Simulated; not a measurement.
**Ga: stress in a strained cell**

Ga is deformed so: zz strain of -3 %. What stress and forces result, by LAPW, PAW and all-electron datasets made for the crystal?

Method: DFT PBE, scalar-relativistic.

## (1) The structure to begin with

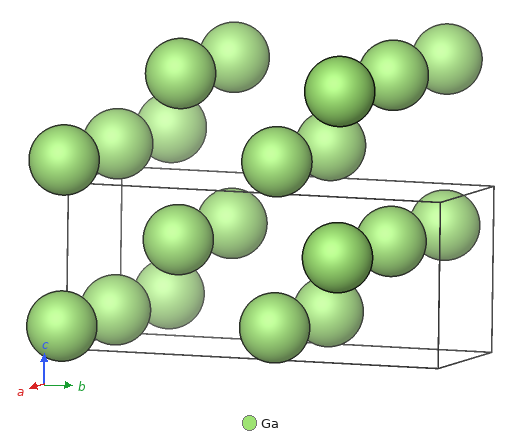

The starting structure, seen slightly off an axis (gallium green). 2×1×2 cells are drawn. The cell drawn here is the conventional one.

Structure file:

```xyz
2
Lattice="1.3830 -4.0265 0.0000 1.3830 4.0265 0.0000 -0.1174 0.0000 3.3299" Properties=species:S:1:pos:R:3 pbc="T T T"
Ga    1.3536   -2.9716    0.8325
Ga    1.2949    2.9716    2.4974
```

Atoms are numbered in the order of the input: Ga1, Ga2.

## (2) After the deformation

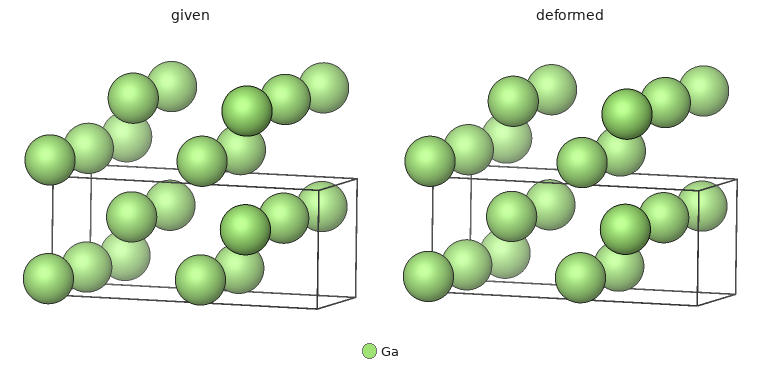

Given and deformed, at one scale.

Space group C2/c before, C2/c after.

## (3) All-electron LAPW

The input, input.yaml:

```yaml
crystal:
  lattice:
    - [1.383, -4.0265, 0.0]
    - [1.383, 4.0265, 0.0]
    - [-0.11745, 0.0, 3.2300321]
  atoms:
    - { symbol: Ga, position: [0.869, 0.131, 0.25] }
    - { symbol: Ga, position: [0.131, 0.869, 0.75] }
kpoints:
  mp_grid: { grid: [14, 14, 11] }
  band_path:
    path:
      - [0.0, 0.0, 0.0]
      - [-0.5, 0.5, 0.0]
      - [-0.5, 0.5, 0.5]
      - [0.0, 0.0, 0.5]
      - [0.0, 0.0, 0.0]
      - [-0.5, 0.0, 0.5]
      - [0.0, 0.0, 0.0]
      - [-0.5, 0.0, 0.0]
    npoints: 5
scf:
  occupations: { method: fermi_dirac, width: 0.03 }
hamiltonian:
  xc: pbe
  pseudopotentials: { kind: all_electron, lapw: { basis_error: 0.0005 } }
output:
  forces: true
  stress: true
  eigenvalues: true
```

Command:

```sh
$ dft run input.yaml --threads 1 --pin off --max-ram 3072MiB --backend cpu --events-out ev --progress --plain --runs-dir out
```

Output, cut to the lines that bear on the results:

```text
LAPW: plane waves up to 8.641 Å⁻¹, error target 5.0e-4 eV per atom; small_component_spin mean_spin; Ga in spheres of 1.329 Å, 21 of its electrons in bands, Dirac shells []
[...]
Pseudopotentials: kind: all_electron
Pseudopotential: Ga, LAPW, valence charge 21, Koelling and Harmon's equation, gaussian nucleus
Functional definition: PBE
[...]
Crystal: 2 atoms, lattice volume = 35.974 Å³
Basis set: ecut = 284.4490896287778 eV, 385 PW (Γ), FFT grids on a1+a2, a2, a3, exchange–correlation at level 2
Bands: 26, of which v1, the nominal top of the filled ones, is band 21 counted from 1 (20 counted from 0)
Symmetry: 4 space group operations
Space group: C2/c (ITA 15), of the structure as read, at distance tolerance 3.3e-5 Å
k-points: 582 of 2156
[...]
SCF iter   1: F=—  HF=-105799.700806 eV  |F-HF|=—  |Δ(HF+E_count)|=         —  Δρ=1.32e-2  dr2=3.77e-2  ethr=8.95e-5  ⟨swp⟩=3.0  Hψ=101768  notcnv=0
[...]
SCF iter   8: F=-105799.630506 eV  HF=-105799.630506 eV  |F-HF|=4.54e-9  |Δ(HF+E_count)|=   2.13e-8  Δρ=7.72e-6  dr2=2.71e-8  ethr=7.88e-10  ⟨swp⟩=2.9  Hψ=43691  notcnv=0
[...]
NSCF: frozen V_eff on 36 k-points
SCF converged after 8 iterations
Free energy (F): -105799.630506 eV
[...]
E sigma→0 (E₀):  -105799.629643 eV
Entropy (-TS):   -0.001726 eV (-0.863 meV/atom)
Fermi energy:    12.516277 eV
[...]
--- Forces (eV/Å), atoms counted from 1 ---
  atom   1  Ga     0.00000000     0.23178697     0.00000000
  atom   2  Ga     0.00000000    -0.23178697     0.00000000
[...]
--- Stress (GPa, compression-positive) ---
        3.494686       0.000000       0.095837
        0.000000       3.360390       0.000000
        0.095837       0.000000       4.150423
  P = ⅓ Tr σ = 3.6685 GPa (36.685 kbar)
--- Band table (eV; the first three rows and the last of 582) ---
  k-point 0: bands = ["-131.3187", "-131.3176", "-82.0638", "-82.0588", "-82.0442", "-82.0426", "-82.0420", "-82.0352", "-2.6908", "-2.6864", "-2.6363", "-2.6155", "-2.3372", "-2.3302", "-2.3042", "-2.2958", "-2.2905", "-2.1344", "1.0153", "10.1366", "10.8395", "14.6483", "18.4279", [...]
[...]
```

Wall time 85 s (1 thread of Intel Xeon Platinum 8488C (Sapphire Rapids), shared host); peak memory 1.4 GiB.

This run gives: pressure 3.67 GPa; no gap; largest force 0.232 eV/Å.

## (4) PAW on the default files

The input, input.yaml:

```yaml
crystal:
  lattice:
    - [1.383, -4.0265, 0.0]
    - [1.383, 4.0265, 0.0]
    - [-0.11745, 0.0, 3.2300321]
  atoms:
    - { symbol: Ga, position: [0.869, 0.131, 0.25] }
    - { symbol: Ga, position: [0.131, 0.869, 0.75] }
kpoints:
  mp_grid: { grid: [14, 14, 11] }
scf:
  occupations: { method: fermi_dirac, width: 0.03 }
hamiltonian:
  xc: pbe
  pseudopotentials: { kind: paw }
output:
  forces: true
  stress: true
  eigenvalues: true
  efg: { contact_densities: true }
  write_density: true
  write_potential: true
  elf: true
  volumetric_format: npy
```

Command:

```sh
$ dft run input.yaml --threads 1 --pin off --max-ram 3072MiB --backend cpu --events-out ev --progress --plain --runs-dir out
```

Output, cut to the lines that bear on the results:

```text
[...]
Pseudopotentials: kind: paw
Pseudopotential: Ga, paw, valence charge 13, recommended cutoff 420 eV (normal)
[... 1 set-up line as earlier in the session ...]
[...]
Crystal: 2 atoms, lattice volume = 35.974 Å³
Basis set: ecut = 420 eV, 699 PW (Γ), exchange–correlation on 60×60×48 points (8 copies of the dense FFT grid, shifted against one another)
Bands: 17, of which v1, the nominal top of the filled ones, is band 13 counted from 1 (12 counted from 0)
[... 2 set-up lines as earlier in the session ...]
k-points: 582 of 2156
[...]
SCF iter   1: F=—  HF=-7565.977888 eV  |F-HF|=—  |Δ(HF+E_count)|=         —  Δρ=1.09e-3  dr2=5.33e-4  ethr=1.77e-3  ⟨swp⟩=5.9  Hψ=46692  notcnv=0
[...]
  atom   1  Ga     0.00000000     0.23211426     0.00000000
  atom   2  Ga     0.00000000    -0.23211426     0.00000000
[...]
--- Stress (GPa, compression-positive) ---
        3.468365       0.000000       0.097701
        0.000000       3.335122       0.000000
        0.097701       0.000000       4.121763
  P = ⅓ Tr σ = 3.6418 GPa (36.418 kbar)
--- PAW observables at the nuclei: V_zz in 10²¹ V/m², potentials from the cell's mean, atoms counted from 1 ---
  atom   1  Ga V_zz =    +2.562697   η = 0.5575   by run symmetry: allowed
            electrostatic potential = -4133.718191 V   contact ρ = 187438.757019 e/Å³
  atom   2  Ga V_zz =    +2.562697   η = 0.5575   by run symmetry: allowed
            electrostatic potential = -4133.718191 V   contact ρ = 187438.757019 e/Å³
--- Band table (eV; the first three rows and the last of 582) ---
  k-point 0: bands = ["-4.8490", "-4.8445", "-4.7940", "-4.7727", "-4.4944", "-4.4883", "-4.4614", "-4.4538", "-4.4484", "-4.2926", "-1.1405", "7.9808", "8.6820", "12.4913", "16.2723", "19.8097", "20.5281"]
[...]
```

Run time: 18 s. Hardware: 1 thread of Intel Xeon Platinum 8488C (Sapphire Rapids), shared host; peak memory 0.61 GiB.

In short: pressure 3.64 GPa; no gap; largest force 0.232 eV/Å; Vzz Ga1 2.56 (η = 0.56) (10²¹ V/m²).

The fields are shown in the conventional cell of this run's space group, carried over from its grid by interpolation.

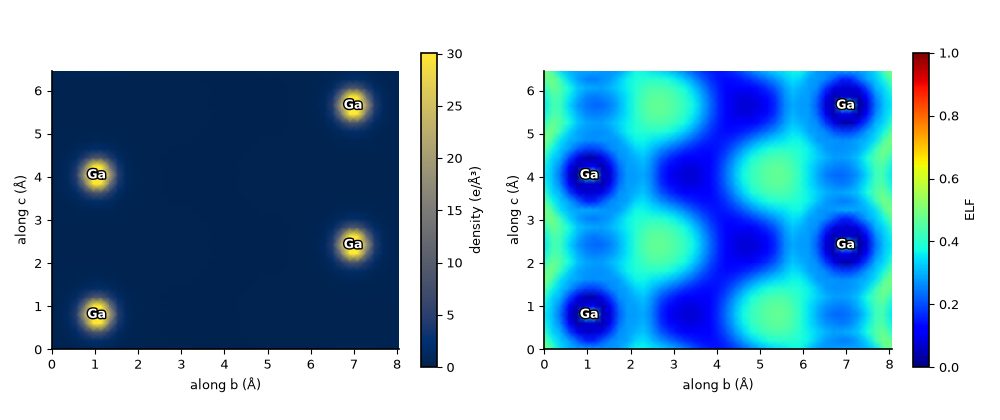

Density (left) and ELF (right) in a lattice plane of the grid's cell (edges 8.05 and 3.23 Å, at 0.000 of the third edge), which holds Ga. Only atoms in the plane are labelled; the density scale stops at 30.07 e/Å³. Both are smooth fields of the valence electrons: close to the nuclei they are not physical.

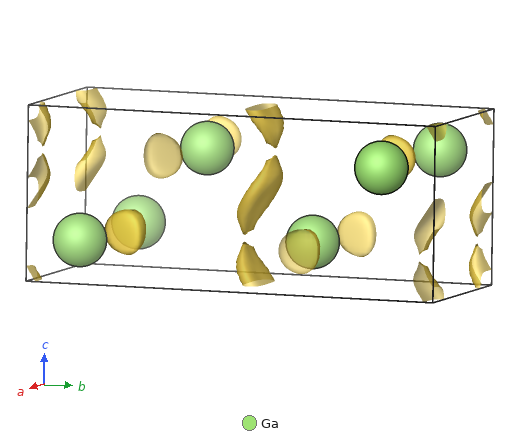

Surface of ELF = 0.44, drawn in one cell.

The highest ELF values outside the cores: 0.50 on the Ga–Ga line, 1.3 Å from Ga.

## (5) Datasets made for this crystal

Changes to input.yaml since step 4:

```diff
@@ -14,3 +14,3 @@
   xc: pbe
-  pseudopotentials: { kind: paw }
+  pseudopotentials: { kind: all_electron, datasets: crystal }
 output:
@@ -20,5 +20 @@
   efg: { contact_densities: true }
-  write_density: true
-  write_potential: true
-  elf: true
-  volumetric_format: npy
```

Command:

```sh
$ dft run input.yaml --threads 1 --pin off --max-ram 3072MiB --backend cpu --events-out ev --progress --plain --runs-dir out
```

Output, cut to the lines that bear on the results:

```text
[...]
[... 1 set-up line as earlier in the session ...]
Pseudopotential: Ga, paw, valence charge 13, recommended cutoff 260 eV (normal), Koelling and Harmon's equation, gaussian nucleus
[... 1 set-up line as earlier in the session ...]
[...]
Crystal: 2 atoms, lattice volume = 35.974 Å³
Basis set: ecut = 260 eV, 349 PW (Γ), exchange–correlation on 48×48×36 points (8 copies of the dense FFT grid, shifted against one another)
Bands: 17, of which v1, the nominal top of the filled ones, is band 13 counted from 1 (12 counted from 0)
[... 2 set-up lines as earlier in the session ...]
k-points: 582 of 2156
[...]
SCF iter   1: F=—  HF=-105799.631685 eV  |F-HF|=—  |Δ(HF+E_count)|=         —  Δρ=2.12e-2  dr2=1.57e-1  ethr=6.29e-4  ⟨swp⟩=3.5  Hψ=50734  notcnv=0
[...]
--- Forces (eV/Å), atoms counted from 1 ---
  atom   1  Ga     0.00000000     0.23178590     0.00000000
  atom   2  Ga     0.00000000    -0.23178590     0.00000000
[...]
--- Stress (GPa, compression-positive) ---
        3.494964       0.000000       0.095970
        0.000000       3.361542       0.000000
        0.095970       0.000000       4.151461
  P = ⅓ Tr σ = 3.6693 GPa (36.693 kbar)
--- PAW observables at the nuclei: V_zz in 10²¹ V/m², potentials from the cell's mean, atoms counted from 1 ---
  atom   1  Ga V_zz =    +2.582760   η = 0.5566   by run symmetry: allowed
            electrostatic potential = -4133.698292 V   contact ρ = 187508.467401 e/Å³
  atom   2  Ga V_zz =    +2.582760   η = 0.5566   by run symmetry: allowed
            electrostatic potential = -4133.698292 V   contact ρ = 187508.467401 e/Å³
--- Band table (eV; the first three rows and the last of 582) ---
  k-point 0: bands = ["-2.6903", "-2.6862", "-2.6362", "-2.6157", "-2.3374", "-2.3297", "-2.3044", "-2.2953", "-2.2903", "-2.1342", "1.0154", "10.1366", "10.8396", "14.6485", "18.4280", "21.9715"]
[...]
```

It took 40 s on 1 thread of Intel Xeon Platinum 8488C (Sapphire Rapids), shared host; peak memory 0.98 GiB.

In short: pressure 3.67 GPa; no gap; largest force 0.232 eV/Å; Vzz Ga1 2.58 (η = 0.56) (10²¹ V/m²).

## (6) Stress and forces compared

Stress (GPa, compression positive):

| method | xx | yy | zz | yz | xz | xy |
| --- | --- | --- | --- | --- | --- | --- |
| LAPW | 3.49 | 3.36 | 4.15 | 0.00 | 0.10 | 0.00 |
| PAW | 3.47 | 3.34 | 4.12 | 0.00 | 0.10 | 0.00 |
| crystal datasets | 3.49 | 3.36 | 4.15 | 0.00 | 0.10 | 0.00 |

Forces (eV/Å):

| atom | LAPW x | LAPW y | LAPW z | PAW x | PAW y | PAW z | crystal datasets x | crystal datasets y | crystal datasets z |
| --- | --- | --- | --- | --- | --- | --- | --- | --- | --- |
| Ga1 | 0.000 | 0.232 | 0.000 | 0.000 | 0.232 | 0.000 | 0.000 | 0.232 | 0.000 |
| Ga2 | 0.000 | -0.232 | 0.000 | 0.000 | -0.232 | 0.000 | 0.000 | -0.232 | 0.000 |

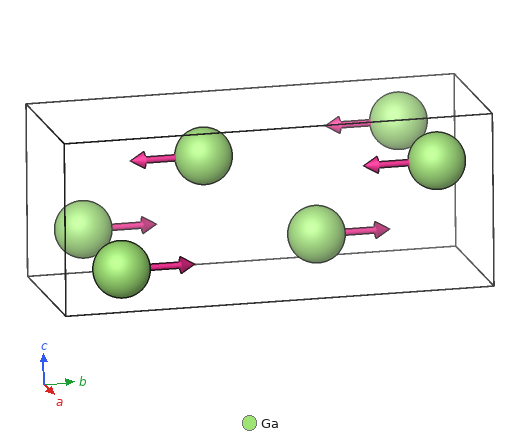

Forces of the LAPW run as arrows; the longest is 0.232 eV/Å.

| method | pressure (GPa) | largest force (eV/Å) | Vzz Ga1 (10²¹ V/m²) | SCF cycles, all passes |
| --- | --- | --- | --- | --- |
| LAPW | 3.67 | 0.232 | – | 8 |
| PAW | 3.64 | 0.232 | 2.56 | 7 |
| crystal datasets | 3.67 | 0.232 | 2.58 | 8 |

## (7) What came out

```
                                 quantity                                           value
                                 pressure  LAPW 3.67, PAW 3.64, crystal datasets 3.67 GPa
largest shear or deviatoric stress (LAPW)                                        0.48 GPa
```

**Reading.** The largest part of the stress beyond the pressure is 0.48 GPa in size, in the zz component; the atoms are carried along and not relaxed. No run of the undeformed cell stands beside it, so the pressure holds what the given cell had before the change. PAW: stress within 0.03 GPa of LAPW, forces within 1 meV/Å. Crystal datasets: stress within 0.01 GPa of LAPW, forces within 1 meV/Å.
